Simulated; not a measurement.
# Zn on the B site in BP: how the atoms around it move

Zn on the B site in BP, a crystal with space group F4̄3m: charge state +1, in a supercell of 54 atoms. The atoms were relaxed with r²SCAN.

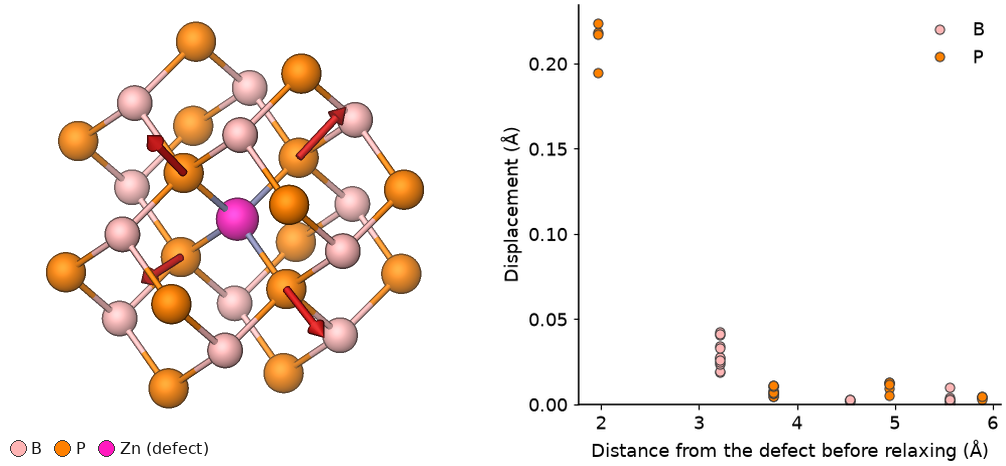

Left: the surroundings of the defect before relaxing, with arrows 7 times as long as the displacements. Right: how far each other atom moves.

The nearest neighbours of the Zn atom are four P. Their distance from it grows from 1.96 to 2.18 Å on average. They don't all do so alike: afterwards they lie between 2.13 and 2.21 Å away. The largest displacement of another atom is 0.22 Å; beyond 4.8 Å, half the shortest distance between a defect and its periodic image, no atom moves by more than 0.02 Å.

Run time: 4.8 min on 4 threads of Arm Neoverse V1, shared host (relaxation of atoms, r2SCAN, ZnB26P27, 54 atoms, charge +1, k-mesh 2×2×2, cutoff 500 eV).
